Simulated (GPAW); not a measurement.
# IrO2: optical spectrum from first principles

Aim: the dielectric function of IrO2, and the optical constants that follow from it. The cell comes from an older database entry, whose edges can differ from later determinations, mostly by under a per cent.

Program: GPAW 26.7.0. Level of theory: DFT, PBE, plane-wave PAW (GPAW data sets), scalar-relativistic, RPA, optical limit. Results are calculated unless marked as measured.

## (1) The structure

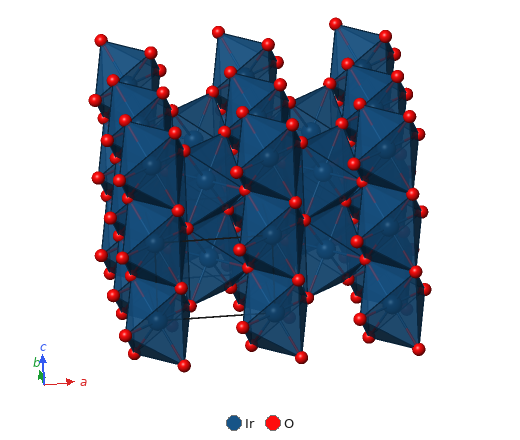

The starting structure, seen slightly off an axis (iridium blue, oxygen red). 2×2×2 cells are drawn. Some periodic images of atoms are drawn too.

## (2) Ground state

First the ground state: is it a metal or has it a gap?

This step: DFT, PBE, plane-wave PAW (GPAW data sets), scalar-relativistic, ground state (GPAW 26.7.0).

File gs.py:

```python
from ase import Atoms
from ase.dft.bandgap import bandgap
from gpaw import GPAW, PW, FermiDirac

atoms = Atoms(['Ir', 'Ir', 'O', 'O', 'O', 'O'],
              cell=[[4.505100000000, 0.000000000000, 0.000000000000],
                    [0.000000000000, 4.505100000000, 0.000000000000],
                    [0.000000000000, 0.000000000000, 3.158600000000]],
              scaled_positions=[[0.500000000000, 0.500000000000, 0.500000000000],
                                [0.000000000000, 0.000000000000, 0.000000000000],
                                [0.807700000000, 0.192300000000, 0.500000000000],
                                [0.692300000000, 0.692300000000, 0.000000000000],
                                [0.192300000000, 0.807700000000, 0.500000000000],
                                [0.307700000000, 0.307700000000, 0.000000000000]],
              pbc=[True, True, True])
atoms.calc = GPAW(mode=PW(500), xc='PBE', kpts={'size': (5, 5, 7), 'gamma': True},
                  occupations=FermiDirac(0.05), maxiter=150, txt='gs.txt')
print('energy (eV)', atoms.get_potential_energy())
print('Fermi level (eV)', atoms.calc.get_fermi_level())
print('valence electrons', atoms.calc.get_number_of_electrons())
print('gap (eV)', bandgap(atoms.calc, output=None)[0])
print('direct gap (eV)', bandgap(atoms.calc, direct=True, output=None)[0])
atoms.calc.write('gs.gpw')
```

Run with:

```console
$ OMP_NUM_THREADS=1 python gs.py
```

Numbers of over 12 decimals in the logs are rounded to 6 here.

Log:

```text
__  _  _
 | _ |_)|_||  |
 |__||  | ||/\| - 26.7.0

Versions:
  Python: 3.12.14
  ASE:    3.29.0
  Numpy:  2.5.5
  Scipy:  1.18.1
  Libxc:  7.0.0

Input parameters:
  mode=PW(ecut=500.0),
  kpts=MonkhorstPack(size=(5, 5, 7), gamma=True),
  maxiter=150,
  occupations=Occupations(name='fermi-dirac', width=0.05, fixmagmom=False),
  xc=XC(name='PBE')

Diagonalizing LCAO Hamiltonian
Converting LCAO to pw mode
    .----------.
   /|          |
  / |          |
 *  | O Ir     |
 |  .-----O----.
 | /       O  /
 |/  O       /
 Ir---------*

Atoms  # Å, Bohr magnetons
|   | symbol |        x |        y |        z |    initial magnetic moments |
| 0 |     Ir | 2.252550 | 2.252550 | 1.579300 | ( 0.0000,  0.0000,  0.0000) |
| 1 |     Ir | 0.000000 | 0.000000 | 0.000000 | ( 0.0000,  0.0000,  0.0000) |
| 2 |      O | 3.638769 | 0.866331 | 1.579300 | ( 0.0000,  0.0000,  0.0000) |
| 3 |      O | 3.118881 | 3.118881 | 0.000000 | ( 0.0000,  0.0000,  0.0000) |
| 4 |      O | 0.866331 | 3.638769 | 1.579300 | ( 0.0000,  0.0000,  0.0000) |
| 5 |      O | 1.386219 | 1.386219 | 0.000000 | ( 0.0000,  0.0000,  0.0000) |

Unit cell  # Å
| periodic |        x |        y |        z |  lengths |    angles |
|      yes | 4.505100 | 0.000000 | 0.000000 | 4.505100 | 90.000000 |
|      yes | 0.000000 | 4.505100 | 0.000000 | 4.505100 | 90.000000 |
|      yes | 0.000000 | 0.000000 | 3.158600 | 3.158600 | 90.000000 |

Number of symmetries: 8
Symmetry operations  # r_c * U_cc + t_c -> r_c
|   | kind |            matrix            |
| 0 |  E   |  1, 0, 0,  0, 1, 0,  0, 0, 1 |
| 1 |  σ   |  1, 0, 0,  0, 1, 0,  0, 0,-1 |
| 2 |  σ   |  0, 1, 0,  1, 0, 0,  0, 0, 1 |
| 3 |  C2  |  0, 1, 0,  1, 0, 0,  0, 0,-1 |
| 4 |  σ   |  0,-1, 0, -1, 0, 0,  0, 0, 1 |
| 5 |  C2  |  0,-1, 0, -1, 0, 0,  0, 0,-1 |
| 6 |  C2  | -1, 0, 0,  0,-1, 0,  0, 0, 1 |
| 7 |  i   | -1, 0, 0,  0,-1, 0,  0, 0,-1 |

BZ-sampling:
  Number of BZ points: 175
  Number of IBZ points: 36

  Monkhorst-Pack size: [5, 5, 7]
  Monkhorst-Pack shift: [0, 0, 0]

K-points  # in reciprocal-cell coordinates
|     |                                coordinates |     weight |
|   0 | (  0.00000000,   0.00000000,   0.00000000) | 0.00571429 |
|   1 | (  0.00000000,   0.00000000,   0.14285714) | 0.01142857 |
|   2 | (  0.00000000,   0.00000000,   0.28571429) | 0.01142857 |
|   3 | (  0.00000000,   0.00000000,   0.42857143) | 0.01142857 |
|   4 | (  0.20000000,  -0.20000000,   0.00000000) | 0.01142857 |
|   5 | (  0.20000000,  -0.20000000,   0.14285714) | 0.02285714 |
|   6 | (  0.20000000,  -0.20000000,   0.28571429) | 0.02285714 |
|   7 | (  0.20000000,  -0.20000000,   0.42857143) | 0.02285714 |
|   8 | (  0.20000000,   0.00000000,   0.00000000) | 0.02285714 |
|   9 | (  0.20000000,   0.00000000,   0.14285714) | 0.04571429 |
| ... |                                            |            |
|  35 | (  0.40000000,   0.40000000,   0.42857143) | 0.02285714 |

Plane wave coefficients: 1641
Cutoff: 500.0 eV

Spin-components: 1 (collinear spins)
Bands:           37
Projectors:      32
Spin-degeneracy: 2
Datatype:        complex128

Parallelization:
  kpt:    1
  domain: 1
  band:   1

Density:
  Valence electrons: 54.0
  Components: 1
  Grid points: [24 24 18]
  Charge: 0.0  # |e|

Potential:
  Grid points: [24 24 18]

species:
  Ir:
    name:    Iridium
    id:
    Z:       77.0
    valence: 15
    core:    62
    charge:  0.0  # [|e|]
    compensation charges:
      type: gauss
      rc: 0.40  # [Å]
      lmax: 2
    cutoffs:
      filter: 2.40  # [Å]
      core: 2.36  # [Å]
    projectors
    | kind |    occ | energy [eV] | rcut [Å] |
    |   6s |  2.000 |      -6.307 |    1.296 |
    |   5p |  6.000 |     -54.741 |    1.328 |
    |   6p |  0.000 |      -1.224 |    1.328 |
    |   5d |  7.000 |      -7.169 |    1.286 |
    |    s |        |      20.905 |    1.296 |
    |    d |        |      20.043 |    1.286 |

    Using partial waves for Ir as LCAO basis

  O:
    name:    Oxygen
    id:
    Z:       8.0
    valence: 6
    core:    2
    charge:  0.0  # [|e|]
    compensation charges:
      type: gauss
      rc: 0.21  # [Å]
      lmax: 2
    cutoffs:
      filter: 1.17  # [Å]
      core: 0.83  # [Å]
    projectors
    | kind |    occ | energy [eV] | rcut [Å] |
    |   2s |  2.000 |     -23.961 |    0.688 |
    |   2p |  4.000 |      -9.029 |    0.598 |
    |    s |        |       3.251 |    0.688 |
    |    p |        |      18.182 |    0.598 |
    |    d |        |       0.000 |    0.619 |

    Using partial waves for O as LCAO basis

Reference energy: -977133.107876  # eV

eigensolver:
  PPCG
  Converge bands: occupied
  niter=2

density mixing:
  MSR1-Mixer
  Pratt-step length: 0.05
  Maximum mixing coefficient: 0.75
  Old densities: 10
  SVD Regularization: 0.005
  Good broyden scale: 1.0
  Trust region scale: 1.0
  Backstep threshold: 4.0
  History deletion threshold: 6.0
  Fourier metric: weight=20.0, sigma=0.015

occupation numbers:
  Fermi-Dirac:
    width: 0.0500  # eV

poisson solver:
  ecut: 4000.0  # eV

xc functional:
  name: PBE with 2 nearest neighbor stencil

convergence criteria:
- Maximum [total energy] change in last 3 cyles: 0.0005 eV / valence electron
- Maximum integral of absolute [dens]ity change: 0.0001 electrons / valence electron
- Maximum integral of absolute [eigenst]ate change: 4e-08 eV^2 / valence electron
maximum number of iterations: 150

SCF iterations
|iter     |      energy | eigst |  dens |
|iter:   1||  -46.131247 | +0.09 |       |
|iter:   2||  -44.993552 | -1.76 | -1.01 |
|iter:   3||  -42.762179 | -0.94 | -1.08 |
|iter:   4||  -42.730737 | -2.58 | -1.60 |
|iter:   5||  -42.737743 | -2.84 | -1.80 |
|iter:   6||  -42.739055c| -4.07 | -2.55 |
|iter:   7||  -42.739182c| -5.18 | -3.39 |
|iter:   8||  -42.739120c| -5.77 | -3.38 |
|iter:   9||  -42.739132c| -6.26 | -3.77 |
|iter:  10||  -42.739132c| -7.06 | -4.20c|
|iter:  11||  -42.739132c| -7.46c| -4.75c|

Converged in 11 steps
SCF loop duration: 45.478 s (4.134 s/step)
Energy contributions relative to reference atoms: (reference = -977133.107876)

Energy contributions:
  Kinetic:          33.626306
  Coulomb:         -32.023367
  Zero:             -0.555296
  External:          0.000000
  Xc:              -43.769681
  Entropy:          -0.034187
  Spinorbit:         0.000000
  ----------------------------
  Free energy:     -42.756226
  Extrapolated:    -42.739132

dipole moment: (-16.363491, -16.363491, -29.246152)  # |e|*Ang

Fermi level: 8.900
Eigenvalues  # (at kpt = [0.000, 0.000, 0.000])
| band index |      eig [eV] | occ [0-2] |
|          0 |       -41.586 |     2.000 |
|        ... |               |           |
|         19 |         5.962 |     2.000 |
|         20 |         5.962 |     2.000 |
|         21 |         6.279 |     2.000 |
|         22 |         6.473 |     2.000 |
|         23 |         6.473 |     2.000 |
|         24 |         6.514 |     2.000 |
|         25 |         6.588 |     2.000 |
|         26 |         6.675 |     2.000 |
|         27 |         9.671 |     0.000 |
|         28 |        10.115 |     0.000 |
|         29 |        13.047 |     0.000 |
|         30 |        13.047 |     0.000 |
|         31 |        13.065 |     0.000 |
|         32 |        14.648 |     0.000 |
|         33 |        17.335 |     0.000 |
|         34 |        17.335 |     0.000 |
|        ... |               |           |
|         36 |        25.534 |     0.000 |

No gap
No difference between direct/indirect transitions

--- standard output ---
energy (eV) -42.739132
Fermi level (eV) 8.900481
valence electrons 54.0
gap (eV) 0.0
direct gap (eV) 0.0
```

Run time: 50 s. Hardware: 1 thread of Arm Neoverse V1, shared host; peak memory 0.19 GiB.

This run has no spin polarisation, although Ir can carry a moment.

Numbers from this step:

```
energy       : -42.74 eV
Fermi energy : 8.900 eV
electrons    : 54
```

There are states at the Fermi level within the smearing, so the occupations stay smeared and the carriers get a Drude term.

## (3) Bands for the response

The response needs many more empty bands than the density does.

This step: DFT, PBE, plane-wave PAW (GPAW data sets), scalar-relativistic, bands at fixed density (GPAW 26.7.0).

File nscf.py:

```python
from ase.dft.bandgap import bandgap
from gpaw import GPAW, FermiDirac

calc = GPAW('gs.gpw').fixed_density(kpts={'size': (10, 10, 14), 'gamma': True}, nbands=64, convergence={'bands': 58},
                                    occupations=FermiDirac(0.05), txt='nscf.txt')
print('gap (eV)', bandgap(calc, output=None)[0])
print('direct gap (eV)', bandgap(calc, direct=True, output=None)[0])
print('top band over the Fermi level (eV)', min(calc.get_eigenvalues(kpt=k)[57] for k in range(len(calc.get_ibz_k_points()))) - calc.get_fermi_level())
calc.write('full.gpw', mode='all')
```

Run with:

```console
$ OMP_NUM_THREADS=1 python nscf.py
```

Log:

```text
Diagonalizing LCAO Hamiltonian
Converting LCAO to pw mode
convergence criteria:
- Maximum integral of absolute [eigenst]ate change: 4e-08 eV^2 / valence electron
maximum number of iterations: 150

SCF iterations
|iter     |      energy | eigst |  dens |
|iter:   1||             | +2.89 |       |
|iter:   2||             | +1.69 |       |
|iter:   3||             | +0.43 |       |
|iter:   4||             | -0.70 |       |
|iter:   5||             | -1.68 |       |
|iter:   6||             | -2.58 |       |
|iter:   7||             | -3.47 |       |
|iter:   8||             | -4.33 |       |
|iter:   9||             | -5.20 |       |
|iter:  10||             | -6.05 |       |
|iter:  11||             | -6.82 |       |
|iter:  12||             | -7.29 |       |
|iter:  13||             | -7.65c|       |
SCF steps: 13
  __  _  _
 | _ |_)|_||  |
 |__||  | ||/\| - 26.7.0

Versions:
  Python: 3.12.14
  ASE:    3.29.0
  Numpy:  2.5.5
  Scipy:  1.18.1
  Libxc:  7.0.0

Input parameters:
  mode=PW(ecut=500.0),
  convergence={'bands': 58},
  gpts=array([24, 24, 18]),
  kpts=MonkhorstPack(size=(10, 10, 14), gamma=True),
  maxiter=150,
  nbands=64,
  occupations=Occupations(name='fermi-dirac', width=0.05, fixmagmom=False),
  parallel={},
  xc=XC(name='PBE')

--- standard output ---
gap (eV) 0.0
direct gap (eV) 0.0
top band over the Fermi level (eV) 28.035845
```

Elapsed: 10 min, on 1 thread; peak memory 0.69 GiB.

## (4) Dielectric function, RPA

Transitions between filled and empty bands, summed over the zone, give the optical response, so mesh, band count and broadening shape it.

The induced potential is part of this response.

This step: DFT, PBE, plane-wave PAW (GPAW data sets), scalar-relativistic, RPA, optical limit (GPAW 26.7.0).

File df.py:

```python
from gpaw.response.df import DielectricFunction

df = DielectricFunction('full.gpw', frequencies={'type': 'nonlinear', 'domega0': 0.03, 'omega2': 8},
                        ecut=50,
                        eta=0.15,
                        nbands=58,
                        rate=0.05,
                        txt='df.txt')
for direction in ['x', 'z']:
    df.get_dielectric_function(xc='RPA', direction=direction, filename=f'df_{direction}.csv')
```

Run with:

```console
$ OMP_NUM_THREADS=1 python df.py
```

Log:

```text
Using integrator: PointIntegrator
NonLinearFrequencyDescriptor(from 0.000 to 82.780 eV, 523 points)
Nonperiodic BCs:  [False False False]
Using integrator: PointIntegrator
NonLinearFrequencyDescriptor(from 0.000 to 82.780 eV, 523 points)
Nonperiodic BCs:  [False False False]
Using integrator: PointIntegrator

Calculating chi0 body with:
    Ground state adapter containing:
    Number of spins: 1
    Number of kpoints: 1400
    Number of irreducible kpoints: 248
    Number of completely occupied states: 25
    Number of partially occupied states: 28

    Linear response parametrization:
    q_c: [0.0, 0.0, 0.0]
    Number of frequency points: 523
    Planewave cutoff: 50.0
    Number of bands: 58
    Number of planewaves: 47
    Broadening (eta): 0.15

Integrating chi0 body.

Symmetries of q_c:
    Direct symmetries (Uq -> q): 8
    Indirect symmetries (TUq -> q): 0
In total 8 allowed symmetries.

248 groups of equivalent kpoints. 82.285714% reduction.

Integral kind: spectral function

Calculating chi0 optical extensions with:
    Ground state adapter containing:
    Number of spins: 1
    Number of kpoints: 1400
    Number of irreducible kpoints: 248
    Number of completely occupied states: 25
    Number of partially occupied states: 28

    Linear response parametrization:
    Number of frequency points: 523
    Planewave cutoff: 50.0
    Number of bands: 58
    Number of planewaves: 47
    Broadening (eta): 0.15
Integrating chi0 head and wings.

Symmetries of q_c:
    Direct symmetries (Uq -> q): 8
    Indirect symmetries (TUq -> q): 0
In total 8 allowed symmetries.

248 groups of equivalent kpoints. 82.285714% reduction.

Integral kind: spectral function wings

Calculating drude chi0 with:
    Number of frequency points:523
    Plasma frequency decay rate: 0.05 eV

    Ground state adapter containing:
    Number of spins: 1
    Number of kpoints: 1400
    Number of irreducible kpoints: 248
    Number of completely occupied states: 25
    Number of partially occupied states: 28

Symmetries of q_c:
    Direct symmetries (Uq -> q): 8
    Indirect symmetries (TUq -> q): 0
In total 8 allowed symmetries.

248 groups of equivalent kpoints. 82.285714% reduction.

Integral kind: intraband
Plasma frequency:
[[3.77-0.j   0.  +0.01j 0.  +0.j  ]
 [0.  +0.01j 3.77-0.j   0.  +0.j  ]
 [0.  +0.j   0.  +0.j   2.91+0.j  ]]
```

Wall time 2 min (1 thread); peak memory 0.32 GiB.

The Im ε has structure finer than the step of the table below, so its rows give means over 1 eV, whole bins alone (the curve runs from 0.305 to 14.0 eV). Peaks (eV: height): E ∥ x 3.2: 6.05, 4.6: 5.04, 7.1: 6.75; E ∥ z 6.2: 8.94, 7.2: 8.20.

Sum at mesh points, not converged in k. The Im ε by photon energy; means over each step:

| photon energy (eV) | E ∥ x | E ∥ z |
| --- | --- | --- |
| 1 | 6.64 | 12.5 |
| 2 | 2.60 | 3.91 |
| 3 | 5.12 | 2.39 |
| 4 | 4.54 | 4.05 |
| 5 | 4.76 | 6.50 |
| 6 | 4.47 | 7.86 |
| 7 | 6.02 | 7.56 |
| 8 | 3.73 | 5.32 |
| 9 | 2.78 | 3.92 |
| 10 | 1.82 | 2.78 |
| 11 | 1.90 | 1.87 |
| 12 | 2.20 | 1.70 |
| 13 | 1.86 | 1.35 |

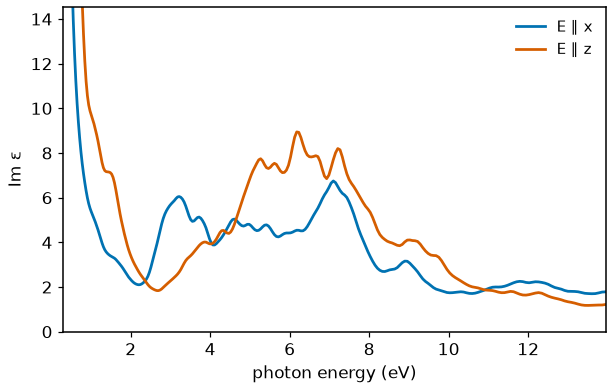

Im ε, plotted against photon energy. Below 1 eV the curve runs off the scale.

Values under 1 per cm are given as 1; sum at mesh points, not converged in k. Table of absorption coefficient by photon energy:

```csv
photon energy (eV),E ∥ x (1/cm),E ∥ z (1/cm)
1.01,2.9e5,2.6e5
1.99,1.3e5,2.1e5
3.02,3.4e5,1.4e5
3.98,4.2e5,3.0e5
4.98,5.8e5,5.9e5
6.02,6.6e5,9.0e5
6.99,1.1e6,1.2e6
8.03,1.2e6,1.5e6
9.02,1.1e6,1.4e6
10.03,8.1e5,1.4e6
11.03,8.3e5,1.1e6
12.02,1.0e6,1.0e6
13.00,1.0e6,9.3e5
```

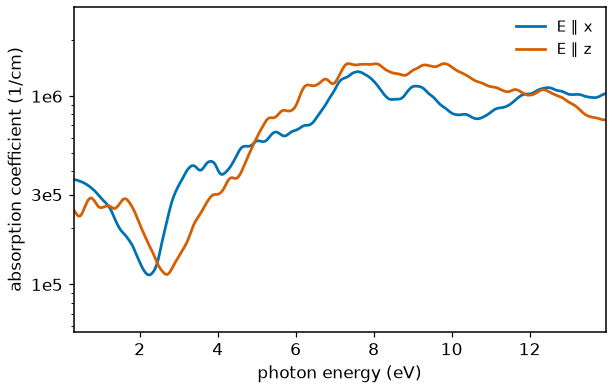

Absorption coefficient, plotted against photon energy.

The loss function −Im 1/ε at q → 0 has structure finer than the step of the table below, so its rows give means over 1 eV, whole bins alone (the curve runs from 0.305 to 14.0 eV). Peaks (eV: height): E ∥ x 1.5: 0.296, 9.9: 0.533, 13.3: 0.473; E ∥ z 2.0: 0.239, 13.3: 0.688.

Sum at mesh points, not converged in k. The loss function −Im 1/ε at q → 0 by energy loss; means over each step:

```
energy loss (eV)   E ∥ x   E ∥ z
               1   0.101  0.0884
               2   0.178   0.184
               3  0.0943  0.0647
               4   0.136  0.0674
               5   0.144  0.0750
               6   0.156   0.101
               7   0.145   0.128
               8   0.278   0.186
               9   0.361   0.249
              10   0.501   0.333
              11   0.394   0.527
              12   0.380   0.577
              13   0.462   0.664
```

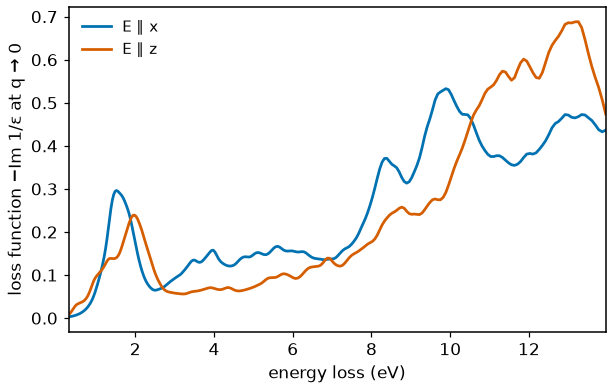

Loss function −Im 1/ε at q → 0, plotted against energy loss.

The Im ε, E ∥ x has structure finer than the step of the table below, so its rows give means over 1 eV, whole bins alone (the curve runs from 0.305 to 14.0 eV). Peaks (eV: height): without local fields 3.2: 5.99, 4.6: 5.12, 7.1: 6.87, 11.7: 2.53; with local fields 3.2: 6.05, 4.6: 5.04, 7.1: 6.75.

Sum at mesh points, not converged in k. Im ε, E ∥ x against photon energy; means over each step:

| photon energy (eV) | without local fields | with local fields |
| --- | --- | --- |
| 1 | 6.64 | 6.64 |
| 2 | 2.58 | 2.60 |
| 3 | 5.11 | 5.12 |
| 4 | 4.54 | 4.54 |
| 5 | 4.87 | 4.76 |
| 6 | 4.62 | 4.47 |
| 7 | 6.17 | 6.02 |
| 8 | 3.77 | 3.73 |
| 9 | 2.94 | 2.78 |
| 10 | 1.93 | 1.82 |
| 11 | 2.26 | 1.90 |
| 12 | 2.37 | 2.20 |
| 13 | 1.98 | 1.86 |

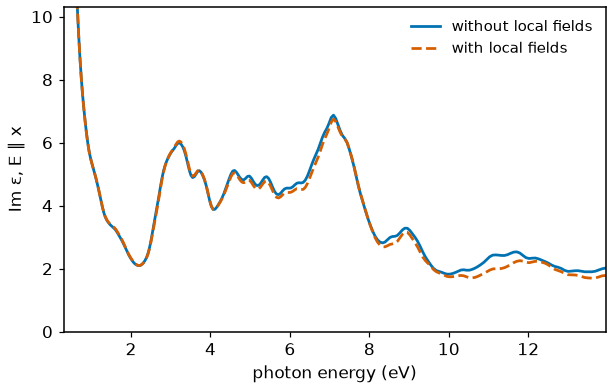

Im ε, E ∥ x against photon energy. Below 1 eV the curve runs off the scale.

The reflectivity at normal incidence has structure finer than the step of the table below, so its rows give means over 1 eV, whole bins alone (the curve runs from 0.305 to 14.0 eV). Peaks (eV: height): E ∥ x 3.2: 27.0, 7.7: 35.6, 9.2: 24.5, 12.4: 14.4; E ∥ z 7.4: 38.7, 9.9: 35.0.

Sum at mesh points, not converged in k. Table of reflectivity at normal incidence by photon energy; means over each step:

```
photon energy (eV)  E ∥ x (%)  E ∥ z (%)
                 1       64.6       50.7
                 2       16.5       21.4
                 3       25.3       18.9
                 4       22.1       24.0
                 5       22.9       29.4
                 6       21.8       32.2
                 7       29.4       35.1
                 8       30.3       36.7
                 9       22.3       31.3
                10       14.2       32.4
                11       10.8       22.2
                12       13.5       16.1
                13       12.3       11.6
```

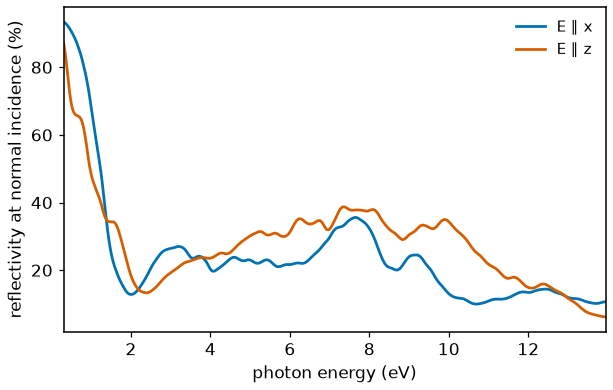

Reflectivity at normal incidence, plotted against photon energy.

At chosen wavelengths:

```
wavelength (nm)   n x    k x  R (%) x  1/α x   n z    k z  R (%) z  1/α z
           1064  1.03  2.255     55.3  38 nm  1.95  2.211     42.6  38 nm
            800  1.38  1.213     22.7  53 nm  1.95  1.779     34.3  36 nm
            633  1.75  0.692     12.9  73 nm  1.63  1.108     20.0  45 nm
            532  2.26  0.489     16.8  87 nm  1.88  0.629     13.4  67 nm
            450  2.67  0.869     25.0  41 nm  2.28  0.412     16.6  87 nm
            405  2.55  1.139     26.6  28 nm  2.49  0.475     19.7  68 nm
            365  2.24  1.239     25.6  23 nm  2.63  0.609     22.4  48 nm
```

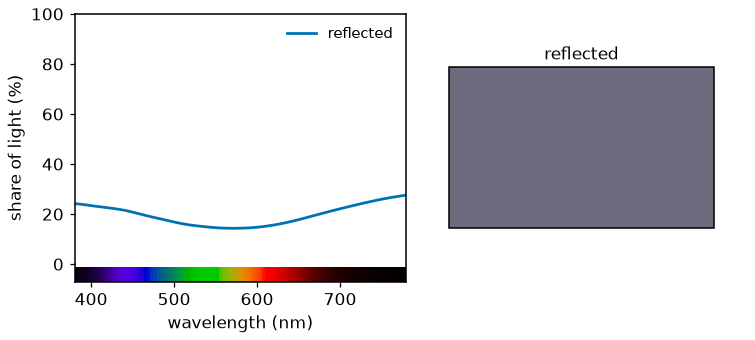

Light reflected across the visible range, with the colour that it makes of daylight (sRGB).

In reflection the computed colour is faintly violet: x = 0.293, y = 0.290, luminous reflectivity 15 %.

## (5) What came out

At this level (PBE, RPA) IrO2 is a metal. The mesh is too coarse to trust the carriers' weight, the reflectivity or the colour to better than tens of per cent. In reflection the computed colour is faintly violet: x = 0.293, y = 0.290, luminous reflectivity 15 %. The carriers' damping of 0.05 eV is typed, not computed; it shapes the response at the lowest energies. The run has no spin polarisation; magnetic order or correlation, untested here, could change the spectrum. Spin-orbit coupling is left out although heavy atoms are present. In this version of GPAW the matrix elements of the optical limit are incomplete, which can lower ε − 1 by up to a tenth where first-row anions or d states rule, and shift it by more in d metals. GPAW's carrier term has the form −ωp²/(ω + i·rate)², which damps like twice the rate and fails at low energy, so the curves leave the lowest energies out. The sum runs over mesh points 0.14 Å⁻¹ apart with no interpolation, so peaks are partly noise of the mesh, and the Drude plasma energy, a sum over the Fermi surface, isn't converged.

[Machine, clock and banner lines and Python warnings are left out of the logs.]

[Logs are printed without paths, hosts, clocks, repeated set-up lines and the standing remarks that a program may print on its own settings, such as how far it seeks lower states.]

[Hosts, paths, dates, database ids (printed as entryN), source tags and the programs' standing remarks are cut or masked in the printed files.]
